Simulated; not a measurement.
## Geometry relaxation, with input and output: LiSiF₄ (charge +1)

System: LiSiF₄, charge +1.
Method: RKS PBE0-D4/def2-TZVP.

Figures and captions count atoms from 1; the log counts them from 0 in places.

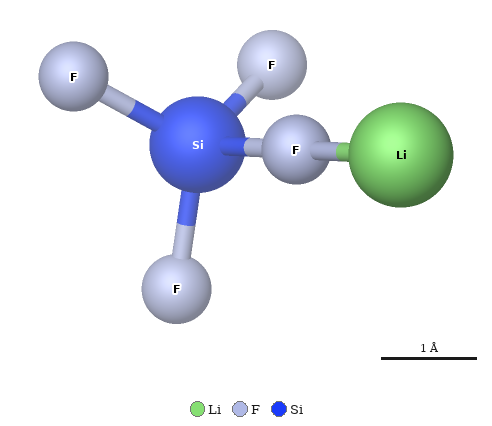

The starting structure (ball-and-stick view, seen at a tilt). Sticks mark near contacts. Bond lengths as drawn: F–Li 1.78 Å and F–Si 1.59 to 1.68 Å.

The input
```yaml
crystal:
  periodic: [false, false, false]
  atoms:
    - {symbol: Li, position_ang: [-0.052393, -0.114056, -2.801470]}
    - {symbol: F, position_ang: [-1.458314, -0.364404, 1.103442]}
    - {symbol: Si, position_ang: [0.012307, 0.026751, 0.655360]}
    - {symbol: F, position_ang: [-0.020515, -0.042812, -1.025847]}
    - {symbol: F, position_ang: [1.113840, -1.032689, 1.080527]}
    - {symbol: F, position_ang: [0.405074, 1.527309, 0.987989]}
basis:
  gaussian: {orbitals: def2-TZVP}
total_charge: 1
hamiltonian: {xc: pbe0, dispersion: d4}
relax: {f_tol: 0.005, max_steps: 200}
```

Run as:
```bash
dft run in.yaml --threads 4 --pin off --events-out ev --progress --plain --max-ram 9574MiB
```

The program's output
```
Functional definition: PBE0
  name "PBE0"
  cite "Adamo & Barone, J. Chem. Phys. 110, 6158 (1999) doi:10.1063/1.478522"
  cite "Perdew, Burke & Ernzerhof, Phys. Rev. Lett. 77, 3865 (1996) doi:10.1103/PhysRevLett.77.3865"
  parent pbe
  parameter a = 0.25
  parameter kappa = 0.804
  parameter beta = 0.06672455060314922
  exchange = (1 - a)*pbe_x(kappa = kappa, mu = beta*pi^2/3) + a*exact_x
  correlation = pbe_c(beta = beta)
1021 factors; their error is unknown
mean field evaluation 1: about -18930.1467 eV, gradient 9.8e1 eV
mean field evaluation 2: about -18916.0408 eV, gradient 1.4e2 eV
mean field evaluation 4: about -18942.3052 eV, gradient 2.6e0 eV
mean field evaluation 8: about -18942.3151 eV, gradient 9.6e-3 eV
mean field evaluation 16: about -18942.3921 eV, gradient 3.2e-5 eV
mean field -18942.39205761 eV, -696.1200685027 hartree, gradient 3.2e-5 eV, S^2 0.000000; 0 other end points of the search recorded, 0 dependent functions left out
the calculation of the forces begins
reference -18942.39208955 eV, -696.1200696765 hartree; 26, 26 occupied and 149, 149 virtual orbitals, 1021 factors
relax step   1: F+E_penalty+E_count = -18942.48198586 eV  Δ(F+E_penalty+E_count) = +0.000e0 eV  max|allowed force component| = 1.651e0 eV/Å  Δτ_max = 0.0000 Å  (25 SCF iters, accepted)
these checks for a lower state are left out or cut short: starts, cluster_reference, orbital_swaps, neighbouring_geometries, increment
1021 factors; their error is unknown
mean field -18942.49178265 eV, -696.1237333303 hartree, gradient 9.3e-6 eV, S^2 0.000000; 0 other end points of the search recorded, 0 dependent functions left out
the calculation of the forces begins
reference -18942.49181445 eV, -696.1237344989 hartree; 26, 26 occupied and 149, 149 virtual orbitals, 1021 factors
relax step   2: F+E_penalty+E_count = -18942.58187484 eV  Δ(F+E_penalty+E_count) = -9.989e-2 eV  max|allowed force component| = 9.373e-1 eV/Å  Δτ_max = 0.0202 Å  (27 SCF iters, accepted)
these checks for a lower state are left out or cut short: starts, cluster_reference, orbital_swaps, neighbouring_geometries, increment
1021 factors; their error is unknown
mean field -18942.53866240 eV, -696.1254561292 hartree, gradient 9.9e-6 eV, S^2 0.000000; 0 other end points of the search recorded, 0 dependent functions left out
the calculation of the forces begins
reference -18942.53869395 eV, -696.1254572887 hartree; 26, 26 occupied and 149, 149 virtual orbitals, 1021 factors
relax step   3: F+E_penalty+E_count = -18942.62891456 eV  Δ(F+E_penalty+E_count) = -4.704e-2 eV  max|allowed force component| = 1.186e-1 eV/Å  Δτ_max = 0.0266 Å  (27 SCF iters, accepted)
these checks for a lower state are left out or cut short: starts, cluster_reference, orbital_swaps, neighbouring_geometries, increment
1021 factors; their error is unknown
mean field evaluation 32: about -18942.4640 eV, gradient 2.8e-3 eV
mean field -18942.53926565 eV, -696.1254782985 hartree, gradient 2.6e-5 eV, S^2 0.000000; 0 other end points of the search recorded, 0 dependent functions left out
the calculation of the forces begins
reference -18942.53929718 eV, -696.1254794570 hartree; 26, 26 occupied and 149, 149 virtual orbitals, 1021 factors
relax step   4: F+E_penalty+E_count = -18942.62951587 eV  Δ(F+E_penalty+E_count) = -6.013e-4 eV  max|allowed force component| = 1.178e-1 eV/Å  Δτ_max = 0.0143 Å  (26 SCF iters, accepted)
these checks for a lower state are left out or cut short: starts, cluster_reference, orbital_swaps, neighbouring_geometries, increment
1021 factors; their error is unknown
mean field -18942.53973452 eV, -696.1254955289 hartree, gradient 2.6e-5 eV, S^2 0.000000; 0 other end points of the search recorded, 0 dependent functions left out
the calculation of the forces begins
reference -18942.53976610 eV, -696.1254966895 hartree; 26, 26 occupied and 149, 149 virtual orbitals, 1021 factors
relax step   5: F+E_penalty+E_count = -18942.63006002 eV  Δ(F+E_penalty+E_count) = -5.442e-4 eV  max|allowed force component| = 1.174e-2 eV/Å  Δτ_max = 0.0045 Å  (28 SCF iters, accepted)
these checks for a lower state are left out or cut short: starts, cluster_reference, orbital_swaps, neighbouring_geometries, increment
1021 factors; their error is unknown
mean field -18942.53972670 eV, -696.1254952418 hartree, gradient 4.7e-5 eV, S^2 0.000000; 0 other end points of the search recorded, 0 dependent functions left out
the calculation of the forces begins
reference -18942.53975830 eV, -696.1254964028 hartree; 26, 26 occupied and 149, 149 virtual orbitals, 1021 factors
relax step   6: F+E_penalty+E_count = -18942.63007316 eV  Δ(F+E_penalty+E_count) = -1.314e-5 eV  max|allowed force component| = 2.307e-3 eV/Å  Δτ_max = 0.0014 Å  (18 SCF iters, accepted)
1021 factors; their error is unknown
mean field evaluation 64: about -18942.5397 eV, gradient 3.5e-5 eV
```

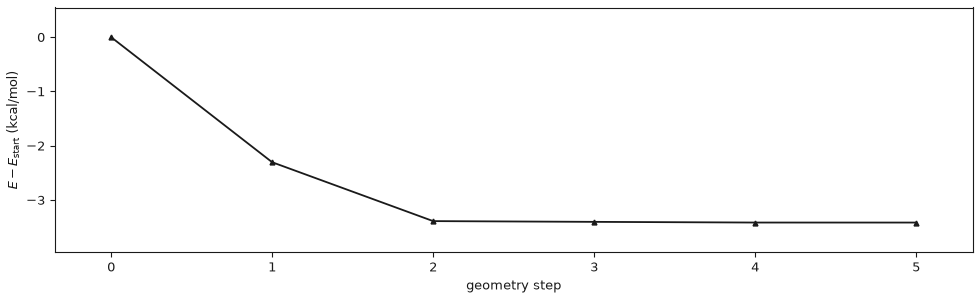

Progress of the relaxation, step by step (the first geometry is step 0 here and step 1 in the log).

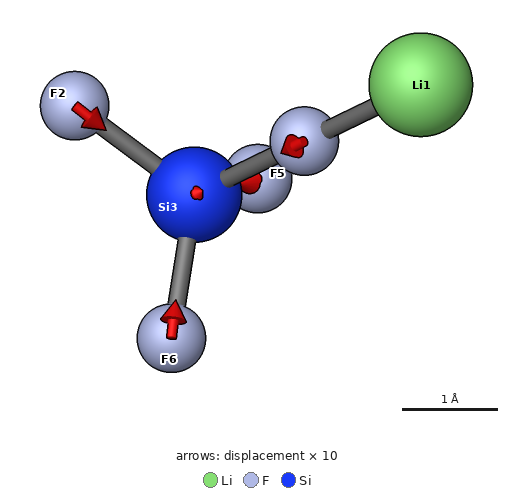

The starting structure with the displacements as red arrows, magnified 10 times (ball-and-stick view, seen at a tilt). The two geometries are laid on each other by the best rigid fit. The largest moves after the best rigid fit, 0.044 Å, are those of F2, F5 and F6. Largest moves by element: F 0.044 Å, Si 0.014 Å, Li 0.004 Å. Among the contacts that change: Si3–F4 1.683 → 1.631 Å, F2–Si3 1.586 → 1.546 Å, Li1–F4 1.777 → 1.811 Å. Over 5 geometry steps the energy falls by 3.41 kcal/mol. Largest force component: 1.7 eV/Å at the start, 0.0023 eV/Å at the end. (Atoms are counted from 1 in the order of the input.)

```
mean field -18942.53972670 eV, -696.1254952418 hartree, gradient 4.7e-5 eV, S^2 0.000000; 1 other end points of the search recorded, 0 dependent functions left out
the calculation of the forces begins
reference -18942.53975830 eV, -696.1254964028 hartree; 26, 26 occupied and 149, 149 virtual orbitals, 1021 factors
Total energy: -18942.63010475 eV, -696.1288165739 hartree
Atom 0 at    -0.052934    -0.114443    -2.797577 Å, force    -0.000084    -0.000075    -0.000125 eV/Å
Atom 1 at    -1.416942    -0.353268     1.092299 Å, force     0.000378     0.000106    -0.000393 eV/Å
Atom 2 at     0.012144     0.026260     0.641276 Å, force     0.000296     0.000300     0.002307 eV/Å
Atom 3 at    -0.019267    -0.040849    -0.988188 Å, force    -0.000007    -0.000055    -0.001338 eV/Å
Atom 4 at     1.082931    -1.002701     1.070733 Å, force    -0.000401     0.000387    -0.000296 eV/Å
Atom 5 at     0.394067     1.485100     0.981458 Å, force    -0.000181    -0.000663    -0.000154 eV/Å
Dipole moment:    -0.048849    -0.105683    -2.583652 e Å
```

Trajectory as extended XYZ (Å, eV, eV/Å), 6 frames, from step=1 to step=6
```
6
Properties=species:S:1:pos:R:3:forces:R:3 step=1 energy=-18942.48199
Li   -0.0524   -0.1141   -2.8015   -0.0024  -0.0049  -0.1188
F    -1.4583   -0.3644    1.1034    1.6191   0.4319  -0.4702
Si    0.0123    0.0268    0.6554   -0.0012  -0.0027  -0.0552
F    -0.0205   -0.0428   -1.0258    0.0278   0.0589   1.4308
F     1.1138   -1.0327    1.0805   -1.2116   1.1676  -0.4446
F     0.4051    1.5273    0.9880   -0.4317  -1.6508  -0.3420
6
Properties=species:S:1:pos:R:3:forces:R:3 step=2 energy=-18942.58187
Li   -0.0523   -0.1138   -2.7928   -0.0020  -0.0041  -0.0965
F    -1.4401   -0.3596    1.0963    0.9198   0.2459  -0.2554
Si    0.0122    0.0266    0.6510   -0.0031  -0.0068  -0.1565
F    -0.0202   -0.0422   -1.0108    0.0181   0.0383   0.9315
F     1.1001   -1.0196    1.0738   -0.6879   0.6638  -0.2408
F     0.4002    1.5086    0.9825   -0.2450  -0.9373  -0.1824
6
Properties=species:S:1:pos:R:3:forces:R:3 step=3 energy=-18942.62892
Li   -0.0522   -0.1135   -2.7822   -0.0012  -0.0025  -0.0571
F    -1.4161   -0.3533    1.0868   -0.1047  -0.0266   0.0603
Si    0.0121    0.0262    0.6424   -0.0024  -0.0051  -0.1186
F    -0.0196   -0.0411   -0.9870    0.0002   0.0002   0.0039
F     1.0821   -1.0023    1.0648    0.0795  -0.0743   0.0589
F     0.3937    1.4840    0.9752    0.0287   0.1083   0.0526
6
Properties=species:S:1:pos:R:3:forces:R:3 step=4 energy=-18942.62952
Li   -0.0529   -0.1144   -2.7964   -0.0007  -0.0013  -0.0310
F    -1.4150   -0.3526    1.0950   -0.0062  -0.0031  -0.0390
Si    0.0120    0.0261    0.6363    0.0023   0.0049   0.1178
F    -0.0194   -0.0411   -0.9925    0.0007   0.0014   0.0306
F     1.0816   -1.0012    1.0734    0.0032  -0.0056  -0.0391
F     0.3936    1.4833    0.9843    0.0006   0.0038  -0.0394
6
Properties=species:S:1:pos:R:3:forces:R:3 step=5 energy=-18942.63006
Li   -0.0528   -0.1143   -2.7962   -0.0003  -0.0005  -0.0093
F    -1.4167   -0.3532    1.0923   -0.0051  -0.0014  -0.0017
Si    0.0121    0.0262    0.6408    0.0001   0.0001   0.0030
F    -0.0194   -0.0410   -0.9889    0.0004   0.0006   0.0117
F     1.0828   -1.0025    1.0706    0.0037  -0.0037  -0.0018
F     0.3940    1.4849    0.9813    0.0013   0.0049  -0.0020
6
Properties=species:S:1:pos:R:3:forces:R:3 step=6 energy=-18942.63007
Li   -0.0529   -0.1144   -2.7976   -0.0001  -0.0001  -0.0001
F    -1.4169   -0.3533    1.0923    0.0004   0.0001  -0.0004
Si    0.0121    0.0263    0.6413    0.0003   0.0003   0.0023
F    -0.0193   -0.0408   -0.9882    0.0000  -0.0001  -0.0013
F     1.0829   -1.0027    1.0707   -0.0004   0.0004  -0.0003
F     0.3941    1.4851    0.9815   -0.0002  -0.0007  -0.0002
```

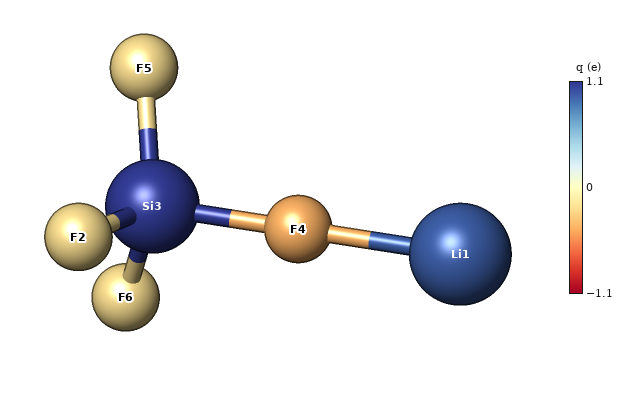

Mulliken charges, as the colour of each atom (ball-and-stick view, seen at a tilt; atoms are numbered from 1 in the order of the input; Mulliken charges depend strongly on the basis). By element: Li +0.95, F −0.42 to −0.20 and Si +1.07 e.

Key numbers

| quantity | value |
| --- | --- |
| outcome | converged |
| total energy | −18942.6301 eV |
| mean-field energy | −18942.5398 eV |
| dispersion energy | −0.0903 eV |
| SCF solution under orbital rotations | stable |
| largest force (length of the vector) at the end | 0.002 eV/Å |
| hardware | 4 threads of Arm Neoverse V1, 23 GiB of memory available, shared host |
| wall time | 14 s (CPU time 52 s) |
| peak memory | 0.38 GiB |
